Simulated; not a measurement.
# A failed many-body run on Cs2SnBr6 (Fm-3m)

What is wrong with this input for Cs2SnBr6 (Fm-3m)?

Main program and level: unnamed code; G0W0 on LDA, plane waves, PAW.

## Step 1: Starting point

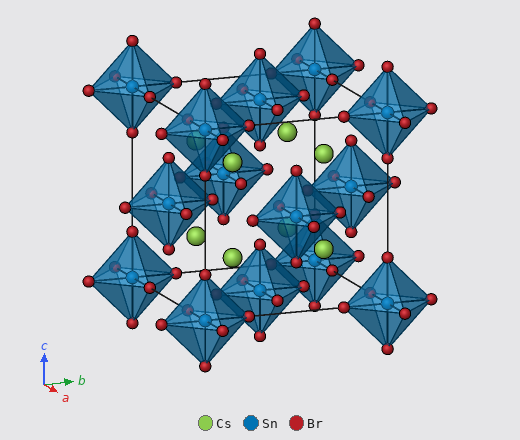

The cell as given, slightly off an axis (caesium green, tin blue, bromine red). This picture shows the conventional cell, with its axes. Some periodic images of atoms are drawn too.

The cell and positions are those that the Materials Project relaxed with its own functionals (PBE, PBE+U or r2SCAN), kept fixed. Spin-orbit coupling is left out unless a step names it. The default PAW set here is soft_2. Its files were made with PBE.

## Step 2: First try

Input file input.yaml:

```yaml
crystal:
  lattice:
    - [0.0, 5.4931416073, 5.4931416073]
    - [5.4931416073, 0.0, 5.4931416073]
    - [5.4931416073, 5.4931416073, 0.0]
  atoms:
    - { symbol: Cs, position: [0.75, 0.75, 0.75] }
    - { symbol: Cs, position: [0.25, 0.25, 0.25] }
    - { symbol: Sn, position: [0.0, 0.0, 0.0] }
    - { symbol: Br, position: [0.23935161, 0.23935161, 0.76064839] }
    - { symbol: Br, position: [0.76064839, 0.76064839, 0.23935161] }
    - { symbol: Br, position: [0.76064839, 0.23935161, 0.23935161] }
    - { symbol: Br, position: [0.23935161, 0.76064839, 0.23935161] }
    - { symbol: Br, position: [0.23935161, 0.76064839, 0.76064839] }
    - { symbol: Br, position: [0.76064839, 0.23935161, 0.76064839] }
kpoints:
  mp_grid: { grid: [1, 1, 1] }
hamiltonian:
  xc: lda
scf:
  occupations: { method: fixed }
gw:
  n_empty_bands: 349
  ecut_chi: 60
  qp_bands: [v3, c3]
  qp_kpoints: band_edges
  screening: { model: contour_deformation }
```

On the command line:

```bash
dft run input.yaml --threads 3 --pin off --max-ram 92160MiB --backend cuda --events-out ev --progress --plain --runs-dir out --devices 1 --max-vram 13GiB  # rebuilt from the run's record
```

Numbers of over 12 decimals in the logs are rounded to 6 here.

Log:

```text
GPUs: using 1 of 1 available (devices: 1).
Engine: dft, x86_64-unknown-linux-gnu
Pseudopotentials: kind: paw
Pseudopotential: Cs, paw, valence charge 9, recommended cutoff 420 eV (normal), Cs.paw
Pseudopotential: Sn, paw, valence charge 14, recommended cutoff 420 eV (normal), Sn.paw
Pseudopotential: Br, paw, valence charge 7, recommended cutoff 420 eV (normal), Br.paw
Functional definition: SPW92
  exchange = slater_x
  correlation = pw_c
device memory: the entry about to start is reckoned to put 1.7 GiB on a device that reports 26.5 GiB free (of which the cap on the GPU budget leaves the run 13.0 GiB)
GPU FFT provider: cuFFT
GPU libraries: cuBLAS 13.8.2, cuFFT 12.4.0, cuSOLVER 12.3.4
Crystal: 9 atoms, lattice volume = 331.507 Å³
Basis set: ecut = 420 eV, 6423 PW (Γ)
Bands: 46, of which v1, the nominal top of the filled ones, is band 37 counted from 1 (36 counted from 0)
Symmetry: 48 space group operations
Space group: Fm-3m (ITA 225), of the structure as read, at distance tolerance 6.9e-5 Å
k-points: 1
Non-local potential: Cs, projectors of the file, l = 0: 3, l = 1: 2, l = 2: 2, l = 3: 2
Non-local potential: Sn, projectors of the file, l = 0: 2, l = 1: 2, l = 2: 2, l = 3: 2
Non-local potential: Br, projectors of the file, l = 0: 2, l = 1: 2, l = 2: 2
PAW form: soft (Blöchl's): semilocal exchange-correlation on the pseudo side does not see the compensation charge
PAW frozen core: Cs, regenerated for the run's functional, and the local potential with it (the file was generated under x = pbe(κ = 0.804, μ = 0.219515), c = pbe(β = 0.066725))
PAW frozen core: Sn, regenerated for the run's functional, and the local potential with it (the file was generated under x = pbe(κ = 0.804, μ = 0.219515), c = pbe(β = 0.066725))
PAW frozen core: Br, regenerated for the run's functional, and the local potential with it (the file was generated under x = pbe(κ = 0.804, μ = 0.219515), c = pbe(β = 0.066725))
PAW one-centre angular grid: Cs, 194 points (default); XC on 64 Gauss nodes
PAW one-centre angular grid: Sn, 590 points (default); XC on 64 Gauss nodes
PAW one-centre angular grid: Br, 110 points (default); XC on 64 Gauss nodes
Initial density: superposition of atomic densities (neutral atoms: chi_scale 0, normalization atom), corrected by the library's trained network
Initial wavefunctions: pseudopotential atomic-orbital guess
GPU buffer pool allocated for 157464 grid points (all kernels)
GPU transforms: local potential and band sums: pruned to the plane-wave sphere, on 50×50×50
Functional: x = slater, c = lda
SCF iter   1: F=—  HF=-33058.719593 eV  |F-HF|=—  |Δ(HF+E_count)|=         —  Δρ=8.04e-3  dr2=3.75e-1  ethr=1.77e-3  ⟨swp⟩=5.0  Hψ=191  notcnv=0  defer=4
preconditioner: auto → Resta (q_TF=auto, 2.125 Å⁻¹)  ε∞=3.6  [insulator: Δε(μ)=1.199 eV  Ē_g=9.789 eV  n_scr=58 (ndim 8)  ℏωp=15.8 eV  f_vac=0.030  ε∞_Penn≈3.6]
SCF iter   2: F=—  HF=-33058.594242 eV  |F-HF|=—  |Δ(HF+E_count)|=   1.25e-1  Δρ=3.39e-3  dr2=9.18e-2  ethr=5.07e-4  ⟨swp⟩=2.0  Hψ=64  notcnv=0  defer=6
SCF iter   3: F=—  HF=-33058.565520 eV  |F-HF|=—  |Δ(HF+E_count)|=   2.87e-2  Δρ=8.33e-4  dr2=3.25e-3  ethr=1.24e-4  ⟨swp⟩=3.0  Hψ=105  notcnv=0  defer=7
SCF iter   4: F=—  HF=-33058.566459 eV  |F-HF|=—  |Δ(HF+E_count)|=   9.39e-4  Δρ=2.28e-4  dr2=5.52e-4  ethr=4.39e-6  ⟨swp⟩=3.0  Hψ=84  notcnv=0  defer=7
SCF iter   5: F=—  HF=-33058.566615 eV  |F-HF|=—  |Δ(HF+E_count)|=   1.55e-4  Δρ=6.53e-5  dr2=2.63e-5  ethr=7.47e-7  ⟨swp⟩=2.0  Hψ=83  notcnv=0  defer=7
SCF iter   6: F=—  HF=-33058.566639 eV  |F-HF|=—  |Δ(HF+E_count)|=   2.43e-5  Δρ=1.59e-5  dr2=2.19e-6  ethr=3.56e-8  ⟨swp⟩=2.0  Hψ=80  notcnv=0  defer=5
SCF iter   7: F=—  HF=-33058.566642 eV  |F-HF|=—  |Δ(HF+E_count)|=   2.61e-6  Δρ=3.81e-6  dr2=1.36e-7  ethr=2.96e-9  ⟨swp⟩=2.0  Hψ=60  notcnv=0  defer=6
SCF iter   8: F=-33058.566642 eV  HF=-33058.566642 eV  |F-HF|=3.19e-9  |Δ(HF+E_count)|=   1.34e-7  Δρ=1.28e-6  dr2=8.94e-9  ethr=1.35e-10  ⟨swp⟩=14.0  Hψ=215  notcnv=0
SCF 1 converged in 8 iterations: F = -33058.566642 eV  dr2 = 8.94e-9
[...]
device memory: the entry about to start is reckoned to put 2.0 GiB on a device that reports 27.0 GiB free (of which the cap on the GPU budget leaves the run 13.0 GiB)
NSCF: frozen V_eff on 1 k-points
[...]
device memory: the entry about to start is reckoned to put 1.7 GiB on a device that reports 27.0 GiB free (of which the cap on the GPU budget leaves the run 13.0 GiB)
NSCF: frozen V_eff on 1 k-points
G₀W₀ screening: q 1/1
G₀W₀ self-energy: k 1/1
device memory: the entry about to start is reckoned to put 1.3 GiB on a device that reports 26.1 GiB free (of which the cap on the GPU budget leaves the run 13.0 GiB)
NSCF: frozen V_eff on 1 k-points
device memory: the entry about to start is reckoned to put 1.3 GiB on a device that reports 26.1 GiB free (of which the cap on the GPU budget leaves the run 13.0 GiB)
NSCF: frozen V_eff on 1 k-points
device memory: the entry about to start is reckoned to put 1.3 GiB on a device that reports 26.1 GiB free (of which the cap on the GPU budget leaves the run 13.0 GiB)
NSCF: frozen V_eff on 1 k-points
device memory: the entry about to start is reckoned to put 1.3 GiB on a device that reports 26.1 GiB free (of which the cap on the GPU budget leaves the run 13.0 GiB)
NSCF: frozen V_eff on 1 k-points
SCF converged after 8 iterations
Free energy (F): -33058.566642 eV
Harris-Foulkes:  -33058.566642 eV  (|F-HF|=3.19e-9)
Internal energy: -33058.566642 eV  (E = F + TS)
E sigma→0 (E₀):  -33058.566642 eV
Fermi energy:    2.579810 eV
--- Per-component energies (eV) ---
  E_band       = -390.378141
  E_kinetic    = 1296.152872
  E_local      = -3767.059590  (includes V_loc(G=0)·N_el)
  E_nonlocal   = 471.289951
  E_hartree    = 1540.127746
  E_xc         = -2296.033733
  E_vxc        = -986.299052  (∫ρ·V_xc dr)
  E_paw        = -26771.363248  (= ΣΔE_a)
  E_vpaw       = -484.718318  (= ΣTr[D̂ρ^β])
  E_aug_tail   = -0.000005  (compensation charges beyond the density's cutoff)
  E_ewald      = -3533.885714
  E_core_change = 2.205079  (= ΣΔE_core)
  E_smearing   = -0.000000  (= −TS)
  E_closure    = 0.000000  (closes the sum)
  Σ components = -33058.566642   (vs F -33058.566642, Δ=0.00e0)
--- Band table (eV) ---
  k-point 0: bands = [... 33 lower, 2.1529, 2.5798, 2.5798, 2.5798, 3.6969, 6.9833, 7.4318, 7.4318, ... 5 higher]
--- G₀W₀: contour deformation, 6 samples at zero and on the imaginary axis and 1 off it, 1 q-point, 349 empty bands' worth ---
  eigenvalues of the whole cell's RPA ε∞ on this k-mesh (on a slab, of 1 + 4πα/V) = 8.7223, 8.7223, 8.7223; static W/v taken at q = 0 is 0.114649
  gw.qp_kpoints: band_edges: 1 of 1 stored k-point solved, in 1 pass; an edge of the gap read off the rows below is read off those points alone
    ik  band        ε_KS         Σx   Σc(E_QP)       V_xc       Z   E_QP_lin       E_QP  E_QP is
     0    35      2.5798   -20.4778     3.6049   -16.3634  0.7010     2.0520     2.0702  root
     0    36      2.5798   -20.4778     3.6049   -16.3634  0.7010     2.0520     2.0702  root
     0    37      2.5798   -20.4778     3.6049   -16.3634  0.7010     2.0520     2.0702  root
     0    38      3.6969   -10.1062    -3.7631   -14.6378  0.7281     4.5030     4.4654  root
     0    39      6.9833    -4.1575    -4.2871    -8.9802  0.7544     7.5362     7.5189  root
     0    40      7.4318    -6.4426    -4.4686   -11.6498  0.7417     8.2069     8.1704  root
```

Wall time 7.7 s (1 × NVIDIA H100 80GB HBM3 (shared by 6 runs) with 3 threads of AMD EPYC 7R13 (Zen 3), shared host); peak memory 1.2 GiB; 5 s of CPU time.

**What went wrong?**

The run ended normally, though the input holds a fault or crude settings.

The fault: one k-point. One point can't sample the density or the screening of a small cell, and the band edges may lie elsewhere in the zone.

It printed a gap of 2.40 eV, which is an artefact of the settings.

## Step 3: A better input

G0W0 replaces the xc potential by the self-energy, built once from these orbitals. Only a window of levels is corrected, while the sums run over the empty bands that the input names.

Edit input.yaml of step 2 so:

```diff
@@ -16,3 +16,3 @@
 kpoints:
-  mp_grid: { grid: [1, 1, 1] }
+  mp_grid: { grid: [2, 2, 2] }
 hamiltonian:
@@ -22,4 +22,4 @@
 gw:
-  n_empty_bands: 349
-  ecut_chi: 60
+  n_empty_bands: 459
+  ecut_chi: 72
   qp_bands: [v3, c3]
```

Log:

```text
GPUs: using 1 of 1 available (devices: 1).
[...]
GPU FFT provider: cuFFT
GPU libraries: cuBLAS 13.8.2, cuFFT 12.4.0, cuSOLVER 12.3.4
Crystal: 9 atoms, lattice volume = 331.507 Å³
Basis set: ecut = 420 eV, 6423 PW (Γ)
Bands: 46, of which v1, the nominal top of the filled ones, is band 37 counted from 1 (36 counted from 0)
[... 1 set-up line as in the run before ...]
[...]
k-points: 3 of 8
[...]
GPU buffer pool allocated for 157464 grid points (all kernels)
[...]
SCF iter   1: F=—  HF=-33063.391787 eV  |F-HF|=—  |Δ(HF+E_count)|=         —  Δρ=4.29e-3  dr2=3.76e-2  ethr=1.77e-3  ⟨swp⟩=5.0  Hψ=549  notcnv=0  defer=18
[...]
SCF iter   7: F=-33063.386157 eV  HF=-33063.386157 eV  |F-HF|=2.26e-8  |Δ(HF+E_count)|=   1.36e-7  Δρ=2.74e-6  dr2=5.39e-8  ethr=1.35e-10  ⟨swp⟩=16.3  Hψ=827  notcnv=0
SCF 1 converged in 7 iterations: F = -33063.386157 eV  dr2 = 5.39e-8
[...]
1    35      1.9814   -19.6803     2.8186   -15.9940  0.7488     1.0751     1.1138  root
     1    36      1.9979   -19.7646     2.6752   -16.2876  0.7496     1.1653     1.1960  root
     1    37      1.9979   -19.7646     2.6752   -16.2876  0.7496     1.1653     1.1960  root
     1    38      4.3378   -12.4232    -2.9608   -16.5096  0.7781     5.5546     5.4634  root ?
     1    39      6.9247    -7.0889    -3.7198   -11.8213  0.7960     7.9886     7.9373  root
     1    40      8.2047    -4.8535    -3.6961    -9.5124  0.8106     9.2154     9.1675  root
     2    35      1.6048   -19.3088     2.7593   -15.7236  0.7440     0.7431     0.7789  root
     2    36      1.6048   -19.3088     2.7593   -15.7236  0.7440     0.7431     0.7789  root
     2    37      2.2168   -19.9511     2.7563   -16.3565  0.7518     1.3446     1.3785  root
     2    38      4.5825   -12.8579    -3.0242   -17.0322  0.7760     5.8418     5.7325  root ?
     2    39      8.0541    -8.5115    -4.1021   -13.7607  0.7764     9.3181     9.2012  root ?
     2    40      8.0541    -8.5115    -4.1021   -13.7607  0.7764     9.3181     9.2012  root ?
[key lines of the parts left out:]
SCF converged after 7 iterations
Free energy (F): -33063.386157 eV
Fermi energy:    2.238090 eV
```

Wall time 8.6 s (1 × NVIDIA H100 80GB HBM3 (shared by 6 runs) with 3 threads); peak memory 1.5 GiB.

This step gave:

- bands summed: 496
- RPA ε∞ on this mesh (eigenvalues): 3.857, 3.857, 3.857
- plane waves in the screening matrix: 459
- q-points in the mesh: 8
- G0W0 gap on the mesh: 3.088 eV
- k of the valence top: 0, 0, 0
- k of the conduction bottom: 0, 0, 0
- starting gap on the mesh: 1.230 eV
- Z at the valence top: 0.7519
- Z at the conduction bottom: 0.7840
- least direct G0W0 gap on the computed points: 3.088 eV

The gap on the mesh goes from 1.23 eV to 3.09 eV, a correction of +1.86 eV. Between the two edge states, bare exchange in place of the xc potential would open the gap by 7.39 eV, and correlation takes back 5.53 eV.

## Step 4: What came out

```
first try  : converged after 7.7 s
better run : G0W0 gap on the mesh 3.09 eV (2×2×2 mesh, 459 empty bands, screening to 72 eV)
```

In words: The second run differs in: mesh, empty bands and screening cutoff (eV). Bands and cutoff are finite, so the gap is not at the basis limit. The miss can reach some tenths of an eV and take either sign; the mesh is an error of its own. The 2×2×2 mesh is coarse for this cell (its supercell is 16 Å along the shortest edge). The RPA ε∞ on it, from the LDA start, is 3.86; such meshes misread the long-range screening, most where the gap is narrow. The many-body steps are scalar-relativistic: spin-orbit coupling is not in them.

[Paths, hosts, dates, memory and timing lines, banners, echoed tables and standing remarks are left out of the program output.]

[Logs are printed without paths, hosts, clocks, repeated set-up lines and the standing remarks that a program may print on its own settings, such as how far it seeks lower states.]

[Runs of the session that timed out or met a known fault of the program may be left out.]

[Cells called generated may have been cut or substituted from an entry of the Crystallography Open Database or the Materials Project.]

[Hosts, paths, dates, database ids (printed as entryN), source tags and the programs' standing remarks are cut or masked in the printed files.]
